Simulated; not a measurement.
**Charge state 0 of V_F-Pt_Mg in MgF2 (P4_2/mnm)**

How does the lattice of MgF2 (P4_2/mnm) respond to V_F-Pt_Mg at charge 0, and which states lie at the filling edge? The model is a cell of 72 host atoms with 1 site emptied and Pt put on another atom's site.

Main program and level: unnamed code; plane-wave PAW DFT, PBEsol; relaxation and single points of a defect supercell.

## 1. The starting structure

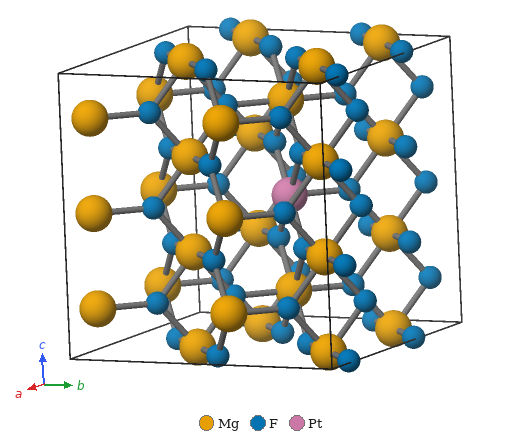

The starting structure, seen slightly off an axis (magnesium orange, fluorine blue, platinum pink). Some periodic images of atoms are drawn too.

The cell holds 71 atoms: 23 Mg, 47 F and 1 Pt. Cell: a = 9.279 Å, b = 9.279 Å, c = 9.191 Å, α = 90.0°, β = 90.0°, γ = 90.0°. It derives from MgF2 (space group P4_2/mnm). Nearest the centre at fractional (0.326, 0.674, 0.500): Pt25 at 1.00 Å, F28 at 2.24 Å, F32 at 2.24 Å, F27 at 2.24 Å, F34 at 2.24 Å, Mg61 at 2.75 Å, Mg67 at 2.75 Å, F29 at 2.99 Å.

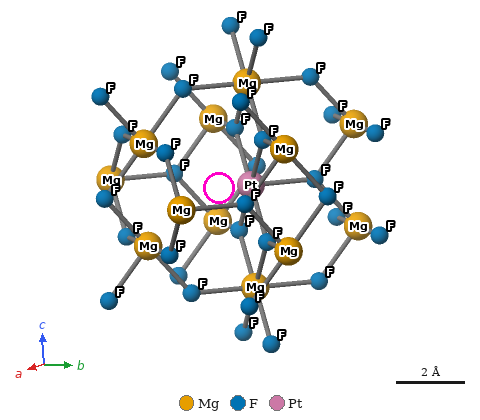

The atoms within 5 Å of the centre. A ring marks the centre wherever it is empty.

As a file:

```xyz
71
Lattice="9.2787 0.0000 0.0000 0.0000 9.2787 0.0000 0.0000 0.0000 9.1909" Properties=species:S:1:pos:R:3 pbc="T T T"
Mg    2.3197    2.3197    1.5318
Mg    0.0000    0.0000    0.0000
F     3.2315    3.2315    0.0000
F     3.7276    0.9118    1.5318
F     1.4079    1.4079    0.0000
F     0.9118    3.7276    1.5318
Mg    2.3197    2.3197    4.5955
Mg    0.0000    0.0000    3.0636
F     3.2315    3.2315    3.0636
F     3.7276    0.9118    4.5955
F     1.4079    1.4079    3.0636
F     0.9118    3.7276    4.5955
Mg    2.3197    2.3197    7.6591
Mg    0.0000    0.0000    6.1273
F     3.2315    3.2315    6.1273
F     3.7276    0.9118    7.6591
F     1.4079    1.4079    6.1273
F     0.9118    3.7276    7.6591
Mg    2.3197    6.9591    1.5318
Mg    0.0000    4.6394    0.0000
F     3.2315    7.8709    0.0000
F     3.7276    5.5512    1.5318
F     1.4079    6.0472    0.0000
F     0.9118    8.3669    1.5318
Pt    2.3197    6.9591    4.5955
Mg    0.0000    4.6394    3.0636
F     3.2315    7.8709    3.0636
F     1.4079    6.0472    3.0636
F     0.9118    8.3669    4.5955
Mg    2.3197    6.9591    7.6591
Mg    0.0000    4.6394    6.1273
F     3.2315    7.8709    6.1273
F     3.7276    5.5512    7.6591
F     1.4079    6.0472    6.1273
F     0.9118    8.3669    7.6591
Mg    6.9591    2.3197    1.5318
Mg    4.6394    0.0000    0.0000
F     7.8709    3.2315    0.0000
F     8.3669    0.9118    1.5318
F     6.0472    1.4079    0.0000
F     5.5512    3.7276    1.5318
Mg    6.9591    2.3197    4.5955
Mg    4.6394    0.0000    3.0636
F     7.8709    3.2315    3.0636
F     8.3669    0.9118    4.5955
F     6.0472    1.4079    3.0636
F     5.5512    3.7276    4.5955
Mg    6.9591    2.3197    7.6591
Mg    4.6394    0.0000    6.1273
F     7.8709    3.2315    6.1273
F     8.3669    0.9118    7.6591
F     6.0472    1.4079    6.1273
F     5.5512    3.7276    7.6591
Mg    6.9591    6.9591    1.5318
Mg    4.6394    4.6394    0.0000
F     7.8709    7.8709    0.0000
F     8.3669    5.5512    1.5318
F     6.0472    6.0472    0.0000
F     5.5512    8.3669    1.5318
Mg    6.9591    6.9591    4.5955
Mg    4.6394    4.6394    3.0636
F     7.8709    7.8709    3.0636
F     8.3669    5.5512    4.5955
F     6.0472    6.0472    3.0636
F     5.5512    8.3669    4.5955
Mg    6.9591    6.9591    7.6591
Mg    4.6394    4.6394    6.1273
F     7.8709    7.8709    6.1273
F     8.3669    5.5512    7.6591
F     6.0472    6.0472    6.1273
F     5.5512    8.3669    7.6591
```

Screening for the image-charge correction: ε∞ = (2.03, 2.03, 2.06), ε0 = (5.73, 5.73, 4.84), from a response run on this crystal (DFPT, PBEsol) at that run's own cell.

The cell's shortest repeat is 9.2 Å.

The run is spin-polarised, with the moment locked to 1 μB.

## 2. Relaxing the atoms, PBEsol

Random displacements of about 0.05 Å break the site symmetry at the start, so that the relaxation can reach a distorted minimum if there is one. Forces are taken at one point at (¼, ¼, ¼). The electron count is odd, so at least one spin is unpaired; this run locks the moment at 1 μB.

Contents of q0_M1.relax/input.yaml:

```yaml
crystal:
  lattice:
    - [4.63936861, 0.0, 0.0]
    - [0.0, 4.63936861, 0.0]
    - [0.0, 0.0, 3.06364118]
  atoms:
    - { symbol: Mg, position: [0.5, 0.5, 0.5] }
    - { symbol: Mg, position: [0.0, 0.0, 0.0] }
    - { symbol: F, position: [0.69653738, 0.69653738, 0.0] }
    - { symbol: F, position: [0.80346262, 0.19653738, 0.5] }
    - { symbol: F, position: [0.30346262, 0.30346262, 0.0] }
    - { symbol: F, position: [0.19653738, 0.80346262, 0.5] }
  supercell: [2, 2, 3]
  defects: [{ vacancy: 27 }, { substitution: { at: 24, symbol: Pt } }]
basis:
  ecutwfc: 420
  xc_grid: 2
hamiltonian:
  xc: pbesol
  pseudopotentials: { kind: paw, paw: { folder: soft_1 }, xc_functional: pbe }
kpoints:
  mp_grid: { grid: [1, 1, 1], shift: [0.25, 0.25, 0.25] }
magnetization:
  spin_polarized: true
  initial_magnetization: 1
  spin_locking: { lock_magnetization: hard }
scf:
  occupations: { method: fixed }
  max_iter: 80
output:
  forces: true
  charged_corrections:
    epsilon: [2.03, 2.03, 2.06]
    static_epsilon: [5.73, 5.73, 4.84]
    defect_position: [0.325866, 0.674134, 0.5]
relax:
  f_tol: 0.02
  max_steps: 80
  random_displacement: { amplitude: 0.05, seed: 8475 }
checkpoint:
  write: "../q0_M1.relax.run"
  compress: false
  write_wavefunctions: true
  write_every: 100000
```

Started as:

```bash
$ dft run input.yaml --threads 4 --pin off --max-ram 15073MiB --backend cpu --events-out ev --progress --plain --runs-dir out
```

Numbers of over 12 decimals in the logs are rounded to 6 here.

The log of the run:

```text
[... repeated set-up lines and file paths are left out, and long positions are rounded to six places ...]
Engine: dft, aarch64-unknown-linux-gnu
Pseudopotentials: kind: paw
Pseudopotential: Mg, paw, valence charge 10, recommended cutoff 420 eV (normal), soft_1/Mg.paw
Pseudopotential: F, paw, valence charge 7, recommended cutoff 420 eV (normal), soft_1/F.paw
Pseudopotential: Pt, paw, valence charge 18, recommended cutoff 420 eV (normal), soft_1/Pt.paw
Functional definition: PBEsol
  exchange = pbesol_x
  correlation = pbesol_c
Crystal: 71 atoms, lattice volume = 791.292 Å³
Basis set: ecut = 420 eV, 15483 PW (Γ), exchange–correlation on 128×128×128 points (8 copies of the dense FFT grid, shifted against one another)
Bands: 360, of which v1, the nominal top of the filled ones, is band 289 counted from 1 (288 counted from 0)
Symmetry: 1 space group operations
k-points: 1
Non-local potential: Mg, projectors of the file, l = 0: 3, l = 1: 2, l = 2: 1
Non-local potential: F, projectors of the file, l = 0: 2, l = 1: 2, l = 2: 1
Non-local potential: Pt, projectors of the file, l = 0: 3, l = 1: 2, l = 2: 2, l = 3: 1
PAW form: soft (Blöchl's): semilocal exchange-correlation on the pseudo side does not see the compensation charge
PAW frozen core: Mg, regenerated for the run's functional, and the local potential with it (the file was generated under x = pbe(κ = 0.804, μ = 0.219515), c = pbe(β = 0.066725))
PAW frozen core: F, regenerated for the run's functional, and the local potential with it (the file was generated under x = pbe(κ = 0.804, μ = 0.219515), c = pbe(β = 0.066725))
PAW frozen core: Pt, regenerated for the run's functional, and the local potential with it (the file was generated under x = pbe(κ = 0.804, μ = 0.219515), c = pbe(β = 0.066725))
PAW one-centre angular grid: Mg, 110 points (default); XC on 64 Gauss nodes
PAW one-centre angular grid: F, 110 points (default); XC on 64 Gauss nodes
PAW one-centre angular grid: Pt, 590 points (default); XC on 64 Gauss nodes
Initial density: superposition of atomic densities (chi_scale 0.1, normalization cell, long waves kept (reshape's long-wave potential 0.43 eV rms))
Starting moments: Σ|m| = 1 μB on 71 of 71 sites
Initial wavefunctions: pseudopotential atomic-orbital guess
Functional: x = pbesol(κ = 0.804, μ = 0.123457), c = pbesol(β = 0.046)
SCF iter   1: F=—  HF=-94119.445317 eV  |F-HF|=—  |Δ(HF+E_count)|=         —  Δρ=6.23e-2 (↑6.18e-2 ↓6.23e-2)  dr2=9.08e1  dr2_m=4.21e-1  M=1.000 μB ∫|m|=1.083 μB  β_m=0.30  ethr=3.10e-3  ⟨swp⟩=4.0  Hψ=2144  notcnv=0  defer=138
preconditioner: auto → Resta (q_TF=auto, 2.588 Å⁻¹)  ε∞=3.1  [insulator: Δε(μ)=1.158 eV  Ē_g=17.992 eV  n_scr=250 (ndim 8)  ℏωp=25.9 eV  f_vac=0.006  ε∞_Penn≈3.1]
spin=Collinear: Resta preconditioning applied to the charge; magnetization (m = ρ↑ − ρ↓) channel mixes plain (no charge-response kernel on spin).
SCF iter   2: F=—  HF=-94098.617940 eV  |F-HF|=—  |Δ(HF+E_count)|=    2.08e1  Δρ=3.48e-2 (↑3.42e-2 ↓3.48e-2)  dr2=2.99e1  dr2_m=2.91e-1  M=1.000 μB ∫|m|=1.073 μB  β_m=0.46  ethr=3.10e-3  ⟨swp⟩=3.0  Hψ=1313  notcnv=0  defer=134
SCF iter   3: F=—  HF=-94091.016116 eV  |F-HF|=—  |Δ(HF+E_count)|=    7.60e0  Δρ=1.26e-2 (↑1.19e-2 ↓1.26e-2)  dr2=5.01e0  dr2_m=4.74e-2  M=1.000 μB ∫|m|=1.099 μB  β_m=0.62  ethr=3.10e-3  ⟨swp⟩=2.5  Hψ=1305  notcnv=0  defer=136
SCF iter   4: F=—  HF=-94089.955359 eV  |F-HF|=—  |Δ(HF+E_count)|=    1.06e0  Δρ=3.63e-3 (↑3.37e-3 ↓3.63e-3)  dr2=3.48e-1  dr2_m=1.71e-3  M=1.000 μB ∫|m|=1.146 μB  β_m=0.65  ethr=8.68e-4  ⟨swp⟩=3.0  Hψ=1356  notcnv=0  defer=135
SCF iter   5: F=—  HF=-94089.925293 eV  |F-HF|=—  |Δ(HF+E_count)|=   3.01e-2  Δρ=1.79e-3 (↑1.79e-3 ↓1.61e-3)  dr2=7.51e-2  dr2_m=4.78e-4  M=1.000 μB ∫|m|=1.168 μB  β_m=0.65  ethr=6.03e-5  ⟨swp⟩=2.5  Hψ=1128  notcnv=0  defer=139
SCF iter   6: F=—  HF=-94089.928152 eV  |F-HF|=—  |Δ(HF+E_count)|=   2.86e-3  Δρ=6.56e-4 (↑5.81e-4 ↓6.56e-4)  dr2=1.02e-2  dr2_m=1.25e-4  M=1.000 μB ∫|m|=1.180 μB  β_m=0.73  ethr=1.30e-5  ⟨swp⟩=3.0  Hψ=1029  notcnv=0  defer=139
SCF iter   7: F=—  HF=-94089.933422 eV  |F-HF|=—  |Δ(HF+E_count)|=   5.27e-3  Δρ=3.81e-4 (↑3.81e-4 ↓3.09e-4)  dr2=4.48e-3  dr2_m=2.61e-5  M=1.000 μB ∫|m|=1.187 μB  β_m=0.66  ethr=1.77e-6  ⟨swp⟩=3.0  Hψ=1170  notcnv=0  defer=139
SCF iter   8: F=—  HF=-94089.935646 eV  |F-HF|=—  |Δ(HF+E_count)|=   2.22e-3  Δρ=8.26e-5 (↑6.74e-5 ↓8.26e-5)  dr2=1.06e-4  dr2_m=7.86e-6  M=1.000 μB ∫|m|=1.192 μB  β_m=0.80  ethr=7.76e-7  ⟨swp⟩=2.0  Hψ=1305  notcnv=0  defer=139
SCF iter   9: F=—  HF=-94089.935832 eV  |F-HF|=—  |Δ(HF+E_count)|=   1.86e-4  Δρ=5.15e-5 (↑5.15e-5 ↓4.39e-5)  dr2=3.72e-5  dr2_m=1.81e-6  M=1.000 μB ∫|m|=1.195 μB  β_m=0.71  ethr=1.83e-8  ⟨swp⟩=2.0  Hψ=1067  notcnv=0  defer=139
SCF iter  10: F=—  HF=-94089.935835 eV  |F-HF|=—  |Δ(HF+E_count)|=   3.05e-6  Δρ=1.43e-5 (↑1.43e-5 ↓1.38e-5)  dr2=2.31e-6  dr2_m=5.97e-7  M=1.000 μB ∫|m|=1.196 μB  β_m=0.76  ethr=1.73e-9  ⟨swp⟩=2.0  Hψ=2274  notcnv=0
SCF iter  11: F=-94089.935837 eV  HF=-94089.935837 eV  |F-HF|=1.59e-7  |Δ(HF+E_count)|=   2.53e-6  Δρ=6.32e-6 (↑6.32e-6 ↓4.79e-6)  dr2=2.85e-7  dr2_m=1.32e-7  M=1.000 μB ∫|m|=1.197 μB  ethr=4.00e-10  ⟨swp⟩=3.0  Hψ=1714  notcnv=0
SCF 1 converged in 11 iterations: F = -94089.935837 eV  dr2 = 2.85e-7
  greatest PAW one-centre occupation: 1.000 electrons in one spin orbital (limit 2), on the Mg atom at site 35 (counted from 0), in its partial waves of l = 0
relax step   1: F+E_penalty+E_count = -94089.93583738 eV  Δ(F+E_penalty+E_count) = +0.000e0 eV  max|allowed force component| = 4.741e0 eV/Å  Δτ_max = 0.0000 Å  (11 SCF iters, dr2 threshold 1.00e-5 eV, accepted)
[... the SCF cycles and remarks between the steps are left out from here to the last step ...]
relax step   2: F+E_penalty+E_count = -94092.21951136 eV  Δ(F+E_penalty+E_count) = -2.284e0 eV  max|allowed force component| = 1.815e0 eV/Å  Δτ_max = 0.1960 Å  (6 SCF iters, dr2 threshold 1.00e-4 eV, accepted)
relax step   3: F+E_penalty+E_count = -94093.10304562 eV  Δ(F+E_penalty+E_count) = -8.835e-1 eV  max|allowed force component| = 3.690e-1 eV/Å  Δτ_max = 0.2000 Å  (6 SCF iters, dr2 threshold 1.00e-4 eV, accepted)
relax step   4: F+E_penalty+E_count = -94093.14425555 eV  Δ(F+E_penalty+E_count) = -4.121e-2 eV  max|allowed force component| = 2.223e-1 eV/Å  Δτ_max = 0.1369 Å  (7 SCF iters, dr2 threshold 8.51e-6 eV, accepted)
relax step   5: F+E_penalty+E_count = -94093.16574563 eV  Δ(F+E_penalty+E_count) = -2.149e-2 eV  max|allowed force component| = 1.277e-1 eV/Å  Δτ_max = 0.0500 Å  (7 SCF iters, dr2 threshold 3.09e-6 eV, accepted)
relax step   6: F+E_penalty+E_count = -94093.17408181 eV  Δ(F+E_penalty+E_count) = -8.336e-3 eV  max|allowed force component| = 2.645e-2 eV/Å  Δτ_max = 0.0281 Å  (5 SCF iters, dr2 threshold 5.38e-6 eV, accepted)
SCF iter   1: F=—  HF=-94093.173364 eV  |F-HF|=—  |Δ(HF+E_count)|=         —  Δρ=3.44e-4 (↑3.03e-4 ↓3.44e-4)  dr2=2.22e-3  dr2_m=6.89e-5  M=1.000 μB ∫|m|=1.149 μB  β_m=0.30  ethr=1.33e-6  ⟨swp⟩=5.0  Hψ=1528  notcnv=0  defer=139
SCF iter   2: F=—  HF=-94093.173047 eV  |F-HF|=—  |Δ(HF+E_count)|=   3.16e-4  Δρ=2.31e-4 (↑1.99e-4 ↓2.31e-4)  dr2=7.08e-4  dr2_m=3.50e-5  M=1.000 μB ∫|m|=1.149 μB  β_m=0.48  ethr=3.84e-7  ⟨swp⟩=2.0  Hψ=781  notcnv=0  defer=139
SCF iter   3: F=—  HF=-94093.172930 eV  |F-HF|=—  |Δ(HF+E_count)|=   1.17e-4  Δρ=7.61e-5 (↑6.55e-5 ↓7.61e-5)  dr2=7.87e-5  dr2_m=3.77e-6  M=1.000 μB ∫|m|=1.149 μB  β_m=0.54  ethr=1.23e-7  ⟨swp⟩=2.0  Hψ=1115  notcnv=0  defer=134
SCF iter   4: F=—  HF=-94093.174827 eV  |F-HF|=—  |Δ(HF+E_count)|=   1.90e-3  Δρ=1.37e-5 (↑1.23e-5 ↓1.37e-5)  dr2=3.36e-6  dr2_m=6.58e-8  M=1.000 μB ∫|m|=1.149 μB  β_m=0.62  ethr=1.36e-8  ⟨swp⟩=2.0  Hψ=1110  notcnv=0  defer=134
SCF iter   5: F=—  HF=-94093.174827 eV  |F-HF|=—  |Δ(HF+E_count)|=   8.67e-7  Δρ=5.74e-6 (↑5.50e-6 ↓5.74e-6)  dr2=5.38e-7  dr2_m=4.23e-9  M=1.000 μB ∫|m|=1.149 μB  β_m=0.63  ethr=5.82e-10  ⟨swp⟩=2.0  Hψ=1115  notcnv=0  defer=134
SCF iter   6: F=-94093.174827 eV  HF=-94093.174827 eV  |F-HF|=1.29e-8  |Δ(HF+E_count)|=   7.83e-8  Δρ=1.57e-6 (↑1.54e-6 ↓1.57e-6)  dr2=4.81e-8  dr2_m=8.00e-10  M=1.000 μB ∫|m|=1.149 μB  ethr=1.73e-11  ⟨swp⟩=4.0  Hψ=2172  notcnv=0
SCF 7 converged in 6 iterations: F = -94093.174827 eV  dr2 = 4.81e-8
relax step   7: F+E_penalty+E_count = -94093.17482750 eV  Δ(F+E_penalty+E_count) = -7.457e-4 eV  max|allowed force component| = 1.493e-2 eV/Å  Δτ_max = 0.0061 Å  (6 SCF iters, accepted)
NSCF: frozen V_eff on 1 k-points
the band table was solved once a step of the walk had ended and its energy, with any forces and stress, was formed, with the checks that follow a solve (3026 applications of the Hamiltonian). They found nothing against the state; [...]
SCF converged after 6 iterations
Stability checked in part: among states of this total moment the steps that led to this state did not find it unstable. No probe was made; neither looks for a lower state of another moment (fixed_total_moment; see scf.lower_state_search)
Magnetization: 1.0000 μB (289.0000 up, 288.0000 down)
Absolute magnetization: 1.1491 μB (∫|ρ↑−ρ↓|, with the PAW one-centre terms)
Spin contamination: 0.0070 ħ² per cell (⟨S²⟩ above its minimum at these occupations)
Per-site moments (μB) at R_I (Å): [(-3.90302700008157e-6, 0.818685), (-2.8955674139382755e-6, 0.818274), (7.31826772473709e-6, 0.823916), [... 68 left out ...]
Free energy (F): -94093.174827 eV
Harris-Foulkes:  -94093.174827 eV  (|F-HF|=1.29e-8)
Internal energy: -94093.174827 eV  (E = F + TS)
E sigma→0 (E₀):  -94093.174827 eV
Fermi energy:    6.148338 (↑ 6.148338, ↓ 5.335459) eV
--- Per-component energies (eV) ---
  E_band       = -9832.848118
  E_kinetic    = 11574.263917
  E_local      = -66464.224860  (includes V_loc(G=0)·N_el)
  E_nonlocal   = 8815.265738
  E_hartree    = 23326.298432
  E_xc         = -4431.616928
  E_vxc        = -5696.381658  (∫ρ·V_xc dr)
  E_paw        = -25331.583860  (= ΣΔE_a)
  E_vpaw       = -4714.401458  (= ΣTr[D̂ρ^β])
  E_aug_tail   = 0.030401  (compensation charges beyond the density's cutoff)
  E_ewald      = -41585.243339
  E_core_change = 3.635670  (= ΣΔE_core)
  E_smearing   = -0.000000  (= −TS)
  E_closure    = 0.000000  (closes the sum)
  Σ components = -94093.174827   (vs F -94093.174827, Δ=0.00e0)
--- Forces (eV/Å), atoms counted from 1 ---
  atom   1  Mg     0.00305112     0.00286534     0.00030139
  atom   2  Mg    -0.00597054     0.00444831     0.00077460
  [... 16 atoms left out ...]
  atom  19  Mg    -0.00351202     0.00032459    -0.00224916
  [... 5 atoms left out ...]
  atom  25  Pt     0.00607683    -0.00583803     0.00088530
  [... 1 atom left out ...]
  atom  27  F      0.00077186    -0.00097724     0.00101436
  atom  28  F     -0.00484413    -0.00230493    -0.00671169
  atom  29  F     -0.00320227     0.00324651     0.00006032
  [... 2 atoms left out ...]
  atom  32  F      0.00258242     0.00436953     0.00478284
  atom  33  F     -0.00143537     0.00096561     0.00454018
  atom  34  F      0.00203051    -0.00168865    -0.00241551
  [... 26 atoms left out ...]
  atom  61  Mg    -0.01132659     0.01202507     0.00621882
  [... 5 atoms left out ...]
  atom  67  Mg    -0.01441068     0.01265233    -0.00814603
  [... 4 atoms left out ...]
  max |Σ_I F_I| component: 5.88e-5 eV/Å
--- Band table (eV) ---
  k-point 0 ↑: bands = ["-91.3689", "-68.3941", "-68.3934", "-68.1586", [... 352 left out ...] "17.9340", "17.9794", "18.0063", "18.0261"]
  k-point 0 ↓: bands = ["-90.9046", "-68.3952", "-68.3945", "-68.1586", [... 352 left out ...] "17.9386", "17.9848", "18.0076", "18.0287"]
--- Relaxed structure (7 steps of the walk, 7 accepted, 0 SCFs on fresh bases) ---
  F+E_penalty+E_count = -94093.17482750 eV   max|allowed force component| = 1.493e-2 eV/Å
  atoms:
    - { symbol: Mg, position: [0.248652, 0.250771, 0.166742] }
    - { symbol: Mg, position: [0.001009, -0.000137, 0.000305] }
    [... 16 atoms left out ...]
    - { symbol: Mg, position: [0.249923, 0.750655, 0.163728] }
    [... 5 atoms left out ...]
    - { symbol: Pt, position: [0.290117, 0.710751, 0.500309] }
    [... 1 atom left out ...]
    - { symbol: F, position: [0.368275, 0.837355, 0.320254] }
    - { symbol: F, position: [0.161303, 0.633265, 0.318589] }
    - { symbol: F, position: [0.090335, 0.910548, 0.500288] }
    [... 2 atoms left out ...]
    - { symbol: F, position: [0.367592, 0.839600, 0.682047] }
    - { symbol: F, position: [0.402563, 0.598438, 0.840041] }
    - { symbol: F, position: [0.163449, 0.632655, 0.680368] }
    [... 26 atoms left out ...]
    - { symbol: Mg, position: [0.495861, 0.504847, 0.327965] }
    [... 5 atoms left out ...]
    - { symbol: Mg, position: [0.496097, 0.504939, 0.672701] }
    [... 4 atoms left out ...]
```

The job ended after 2.9 min (4 threads of Arm Neoverse V2, shared host; peak memory 3.2 GiB; 12 min of CPU time).

Relaxation path:

```
step  energy less that of the first step (eV)  largest force component (eV/Å)
   1                                   0.0000                          4.7411
   2                                  -2.2837                          1.8152
   3                                  -3.1672                          0.3690
   4                                  -3.2084                          0.2223
   5                                  -3.2299                          0.1277
   6                                  -3.2382                          0.0264
   7                                  -3.2390                          0.0149
```

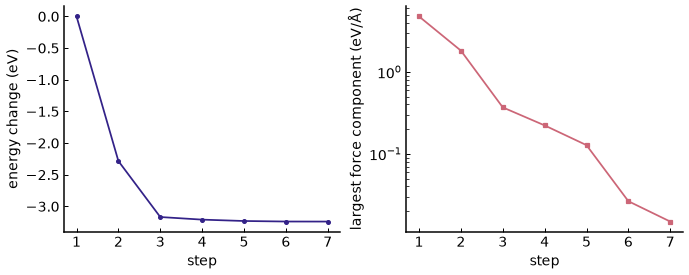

Energy and largest force along the relaxation.

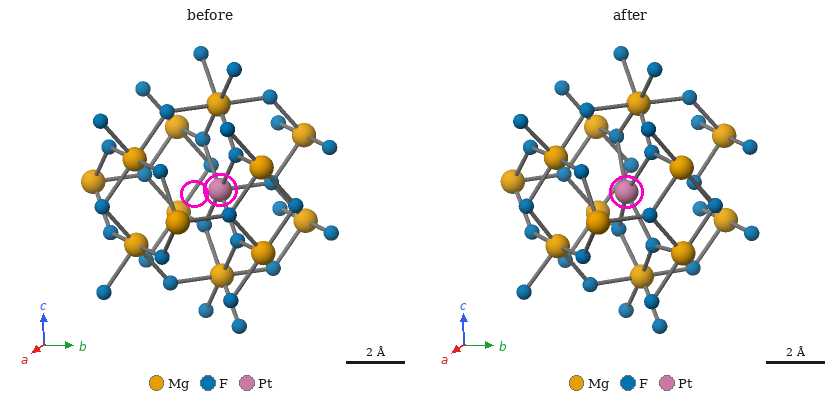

Before and after: the atoms that start within 5 Å of the centre. Pt25, which moves most, is ringed if it is among them. A ring with no atom in it marks the empty centre.

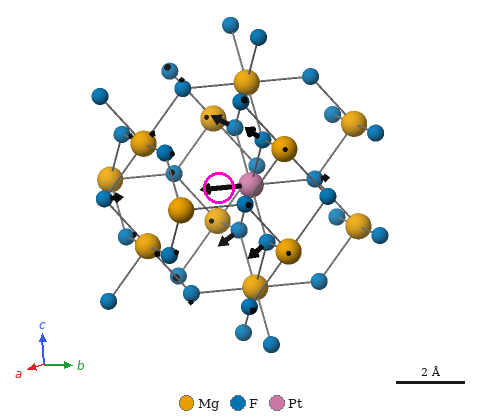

Displacements in the relaxation from the typed sites near the centre, exaggerated, the mean shift taken out; the longest in the cell stands for 0.52 Å. A ring marks the centre wherever it is empty.

The atoms that moved most (Å, from the sites as typed, ahead of the random displacement, the mean shift of all atoms taken out):

```
atom      dx      dy      dz  length
Pt25   0.369  -0.369   0.000   0.522
 F27   0.182  -0.106  -0.123   0.244
 F34   0.106  -0.182   0.123   0.244
 F28   0.086  -0.176  -0.138   0.240
 F32   0.176  -0.085   0.139   0.240
 F47  -0.116   0.116   0.000   0.163
 F29  -0.077   0.077   0.000   0.109
 F45  -0.059   0.059   0.000   0.083
```

The largest force component ends at 0.0149 eV/Å, within the tolerance of 0.02 eV/Å. The energy fell by 3.24 eV, counted from the randomly displaced start.

Neighbours of the ideal centre at the end:

```
atom  distance (Å)
Pt25         0.475
 F34         2.273
 F27         2.275
 F28         2.292
 F32         2.304
Mg61         2.730
Mg67         2.735
 F29         3.096
```

[end of part 1 of 2]

[Logs are printed without paths, hosts, clocks, repeated set-up lines and the standing remarks that a program may print on its own settings, such as how far it seeks lower states.]

[Hosts, paths, dates, database ids (printed as entryN), source tags and the programs' standing remarks are cut or masked in the printed files.]

[A defect's name tells the site on which it was built; relaxed atoms can leave that site.]

[For some hosts the program warned that the k-mesh of the response run may be too coarse for force constants and the static dielectric constant; such warnings are not shown here.]
